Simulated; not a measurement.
# The vacancy V_O in SnO2 (P4_2/mnm) at charge 0, part 2 of 2

Aim: the structure, spin and electronic states of V_O in SnO2 (P4_2/mnm) with charge 0. The model is a cell of 24 host atoms with 1 O taken out.

Plane-wave PAW DFT, PBEsol; relaxation and single points of a defect supercell.

So far: The structure; Geometry, PBEsol.

**3. Levels and charges at this geometry**

Level of this step: plane-wave PAW DFT, PBEsol; single point of a neutral defect supercell on the structure relaxed with PBEsol; PAW set soft_1.

Defect states can disperse in a cell of this size, so the energy is taken again at a 2×2×2 shifted mesh, on the relaxed structure. This run also reports how far each state near the gap is spread.

The sampling is now a 2×2×2 shifted mesh.

Input file q0.point/input.yaml:

```yaml
crystal:
  checkpoint: "../q0.relax.run"
  host: checkpoint
basis:
  ecutwfc: 420
  xc_grid: 2
hamiltonian:
  xc: pbesol
  pseudopotentials: { kind: paw, paw: { folder: soft_1 }, xc_functional: pbe }
kpoints:
  mp_grid: { grid: [2, 2, 2], shift: [0.5, 0.5, 0.5] }
scf:
  occupations: { method: fermi_dirac, width: 0.01 }
  max_iter: 60
output:
  forces: true
  eigenvalues: true
  charged_corrections:
    epsilon: [4.6, 4.6, 4.91]
    static_epsilon: [13.48, 13.48, 10.42]
    defect_position: [0.193728, 0.5, 0.5]
  eigenstates: { localisation: true }
  populations: true
  band_densities: [{ bands: [v1, v1] }, { bands: [c1, c1] }]
  write_density: true
  write_potential: true
  volumetric_format: npy
checkpoint:
  read: "../q0.relax.run"
  write: "../q0.point.run"
  compress: false
  write_wavefunctions: false
  write_every: 100000
```

On the command line:

```bash
$ dft run input.yaml --threads 4 --pin off --max-ram 15073MiB --backend cpu --events-out ev --progress --plain --runs-dir out
```

Numbers of over 12 decimals in the logs are rounded to 6 here.

Log:

```text
[...]
crystal.checkpoint: the structure is that of <dir>, a `relax` run, at its step 6: its result, under pbesol at a charge of 0 e; 23 atoms read, 0 with a starting moment; crystal.structure_sha256 for this input is
[...]
Crystal: 23 atoms, lattice volume = 292.052 Å³
Basis set: ecut = 420 eV, 5725 PW (Γ), exchange–correlation on 96×96×90 points (8 copies of the dense FFT grid, shifted against one another)
Bands: 124, of which v1, the nominal top of the filled ones, is band 101 counted from 1 (100 counted from 0)
Symmetry: 1 space group operations
[...]
k-points: 4 of 8 (time reversal used)
[...]
Stability of the state it starts from, as read at its close in the unpolarized treatment: not read negative (Ritz values of 1 − χ₀K, real part plus size of imaginary part, from 1.1 to 1.1, by its mixing steps under no symmetry)
[...]
iter 1 solved again at ethr=4.39e-6 eV; its pass at ethr=3.10e-3 eV (dr2=8.86e-3 eV) is discarded
[...]
SCF iter   7: F=-56010.586955 eV  HF=-56010.586955 eV  |F-HF|=1.25e-8  |Δ(HF+E_count)|=   6.40e-8  Δρ=3.12e-6  dr2=2.92e-8  ethr=4.95e-11  ⟨swp⟩=12.0  Hψ=3414  notcnv=0
SCF 1 converged in 7 iterations: F = -56010.586955 eV  dr2 = 2.92e-8
[...]
SCF converged after 7 iterations
Free energy (F): -56010.586955 eV
[...]
Internal energy: -56010.586955 eV  (E = F + TS)
E sigma→0 (E₀):  -56010.586955 eV
Fermi energy:    10.815279 eV
[...]
--- Forces (eV/Å), atoms counted from 1 ---
  atom   1  Sn    -0.03369179     0.03827171     0.02392478
  atom   2  Sn    -0.01162640     0.00227705    -0.00475777
  [... 2 atoms left out ...]
  atom   5  O     -0.04433325     0.00861617    -0.03346098
  atom   6  O      0.02564320     0.04895999    -0.00530868
  atom   7  O     -0.04205847     0.04931666     0.05500626
  atom   8  O      0.04453734     0.04367087     0.01922567
  [... 4 atoms left out ...]
  atom  13  Sn     0.04134934    -0.01577786     0.02745207
  [... 2 atoms left out ...]
  atom  16  Sn     0.00720185     0.00848362     0.00969870
  [... 1 atom left out ...]
  atom  18  O     -0.01757971    -0.00942391     0.03119312
  atom  19  O      0.01306316    -0.01571964    -0.00197955
  [... 2 atoms left out ...]
  atom  22  O      0.01142619    -0.03399905    -0.07250225
  [... 1 atom left out ...]
  max |Σ_I F_I| component: 1.08e-5 eV/Å
--- Band table (eV) ---
[...]
[... further k-points left out ...]
--- Löwdin populations: 23 sites ---
  site symbol       q [e]
     0     Sn     12.5787
     1     Sn     12.2917
  [... 2 atoms left out ...]
     4      O      6.7909
     5      O      6.7869
     6      O      6.7910
     7      O      6.7867
  [... 4 atoms left out ...]
    12     Sn     12.5615
  [... 2 atoms left out ...]
    15     Sn     12.5318
  [... 1 atom left out ...]
    17      O      6.7867
    18      O      6.7910
  [... 2 atoms left out ...]
    21      O      6.7873
  [... 1 atom left out ...]
  spilling = 0.004909 (of n_electrons = 202.000000)
--- Band densities, each state counted as filled ---
  window                                       electrons  max residual (eV)  cut levels
  bands: [v1, v1]                               2.000000             2.0e-9           0
  bands: [c1, c1]                               2.000000             2.1e-4           0
```

Elapsed: 8.1 s, on 4 threads of Arm Neoverse V1, shared host; peak memory 0.89 GiB; 31 s of CPU time.

Under PBEsol at a 2×2×2 shifted mesh the largest force component on this structure is 0.09 eV/Å.

From eigenstates.tsv, first k-point; energies on the run's zero. The participation number counts the atoms that a state is spread over, of 23; bands count from 0.

```
spin  band  energy (eV)  occupation  participation  largest share on  share
both    95        8.049        2.00            9.5               O10   0.18
both    96        8.099        2.00           11.9               O23   0.13
both    97        8.161        2.00            6.8               O11   0.30
both    98        8.190        2.00           11.7               O22   0.13
both    99        8.510        2.00           14.7               O21   0.09
both   100        9.845        2.00           12.6               Sn1   0.14
both   101       11.784        0.00           12.7              Sn16   0.19
both   102       12.243        0.00            9.9              Sn13   0.25
both   103       12.800        0.00           18.7               Sn1   0.11
both   104       13.698        0.00           12.9               Sn4   0.20
both   105       14.061        0.00           14.6              Sn14   0.14
```

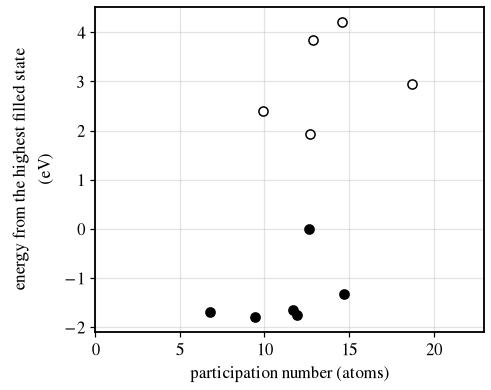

States next to the filling edge at the first k-point: energy against spread. Filled marks are occupied, open marks empty.

Under PBEsol at the first k-point of a 2×2×2 shifted mesh, the highest filled state is spread over 13 of 23 atoms, and the lowest empty one, 1.94 eV above it, is spread over 13 of 23 atoms.

Löwdin populations of the atoms near the centre, and their excess over far atoms of the same element, which can also hold differences between inequivalent host sites (the log counts sites from 0):

```
atom  distance from the centre (Å)  electrons  excess
 Sn1                          2.02     12.579   0.283
Sn16                          2.02     12.532   0.236
Sn13                          2.05     12.562   0.266
 O22                          2.65      6.787  -0.006
  O6                          2.88      6.787  -0.006
  O8                          2.89      6.787  -0.006
 O18                          2.90      6.787  -0.006
 O19                          2.91      6.791  -0.002
```

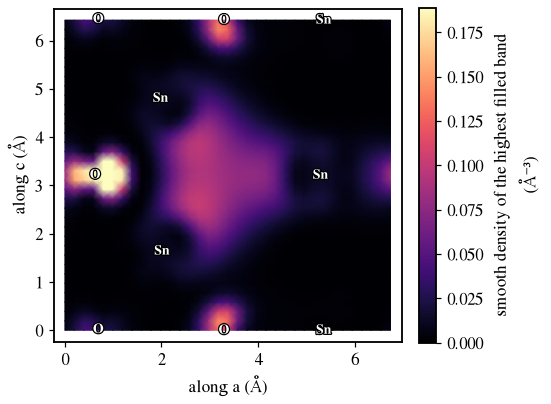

Smooth density of the highest filled band in the ac plane at fractional y = 0.500, through the centre, with atoms of Sn and O within 0.45 Å of it.

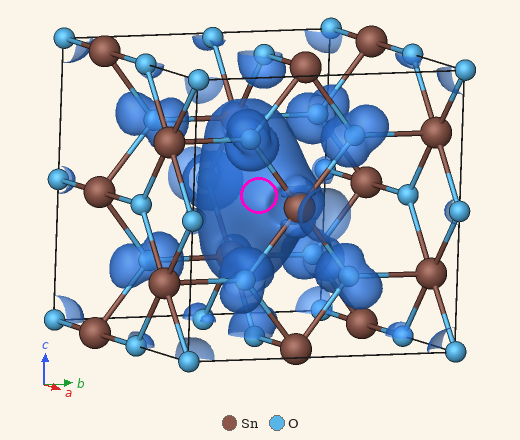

Surface of smooth density of the highest filled band = 0.016 Å⁻³, which holds about 70 % of the integral of its size. A ring marks the centre wherever it is empty.

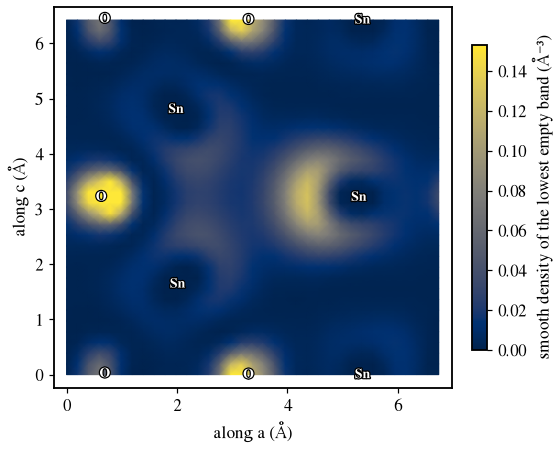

Smooth density of the lowest empty band in the ac plane at fractional y = 0.500, through the centre, with atoms of Sn and O within 0.45 Å of it.

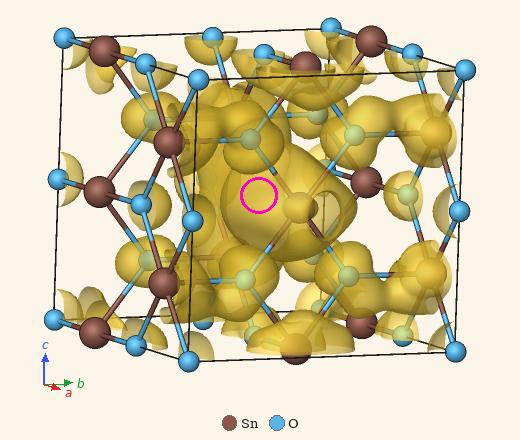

Surface of smooth density of the lowest empty band = 0.009 Å⁻³, which holds about 70 % of the integral of its size. A ring marks the centre wherever it is empty.

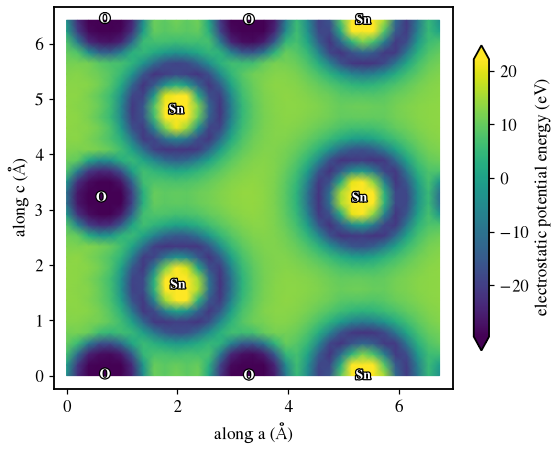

Electrostatic potential energy in the ac plane at fractional y = 0.500, through the centre, with atoms of Sn and O within 0.45 Å of it. With pseudopotentials it is smooth inside the atoms' cores, unlike the true potential.

**4. A series in k-mesh**

Input file q0.s0/input.yaml:

```yaml
crystal:
  checkpoint: "../q0.relax.run"
  host: checkpoint
basis:
  ecutwfc: 420
  xc_grid: 2
hamiltonian:
  xc: pbesol
  pseudopotentials: { kind: paw, paw: { folder: soft_1 }, xc_functional: pbe }
kpoints:
  mp_grid: { grid: [1, 1, 1] }
scf:
  occupations: { method: fermi_dirac, width: 0.01 }
  max_iter: 60
output:
  forces: true
  eigenvalues: true
  charged_corrections:
    epsilon: [4.6, 4.6, 4.91]
    static_epsilon: [13.48, 13.48, 10.42]
    defect_position: [0.193728, 0.5, 0.5]
checkpoint:
  read: "../q0.relax.run"
  write: "../q0.s0.run"
  compress: false
  write_wavefunctions: false
  write_every: 100000
```

Single points on the same structure, on Arm Neoverse V1, shared host:

```
            setting  threads  energy less the last (eV)  largest force (eV/Å)  SCF cycles   time  peak memory (GiB)
        1x1x1 Gamma        4                     0.7292                 1.116          10  1.7 s               0.41
1x1x1 quarter point        4                    -0.0633                 0.010           2  1.4 s               0.46
  1x1x1 zone corner        4                    -0.7087                 0.867          10  1.5 s               0.48
        2x2x2 Gamma        4                     0.0836                 0.190           8  6.1 s                1.0
        3x3x3 Gamma        4                     0.0000                 0.081           7   22 s                1.1
```

From the caveats of place-levels on the PBEsol run of this state at a 2×2×2 shifted mesh, each cut to its opening words:

- charge 0: its displacements don't fall off away from the defect: farther atoms stand 0.033 Å off the host's places

**5. Results**

```yaml
charge: 0
total_moment: none, the run has no spin polarisation
energy_gained_in_the_first_finished_relaxation_of_this_state_as_set_up: 0.22 eV, from the randomly displaced start
largest_displacement_from_the_ideal_sites: 0.06 Å
atoms_nearest_to_the_centre: Sn 2.02, Sn 2.02, Sn 2.05, O 2.65, O 2.88, O 2.89, O 2.90, O 2.91, O 2.91, O 2.92, O 2.92, O 2.93 Å
highest_filled_state_at_the_first_k_point: spread over 13 of 23 atoms
lowest_empty_state_at_the_first_k_point: 1.94 eV above it, spread over 13 of 23 atoms
```

**Reading.** At charge 0 the cell relaxes by 0.22 eV from its start (a figure that depends in part on that start) in its first finished relaxation; after the last one (PBEsol) atoms stand up to 0.06 Å from the ideal sites; at the first k-point the highest filled state is spread over 13 of 23 atoms and the lowest empty one lies 1.94 eV above it. place-levels (PBEsol) holds charge 0 at 0 μB, and puts (+1/0) at 1.07 eV and (0/−1) at 1.08 eV (with band filling) above the valence top, with a gap of 0.93 eV. The energy fell by 0.218 eV from the randomly displaced start; against the sites as typed, Sn1 ends farthest off, by 0.06 Å, once the mean shift is taken out. Keep in mind: the images are only 6.4 Å apart; PBEsol makes the gap too small and tends to spread out bound carriers; spin–orbit coupling, which can matter with heavy atoms, is left out.

[Logs are printed without paths, hosts, clocks, repeated set-up lines and the standing remarks that a program may print on its own settings, such as how far it seeks lower states.]

[Hosts, paths, dates, database ids (printed as entryN), source tags and the programs' standing remarks are cut or masked in the printed files.]

[A defect's name tells the site on which it was built; relaxed atoms can leave that site.]

[For some hosts the program warned that the k-mesh of the response run may be too coarse for force constants and the static dielectric constant; such warnings are not shown here.]
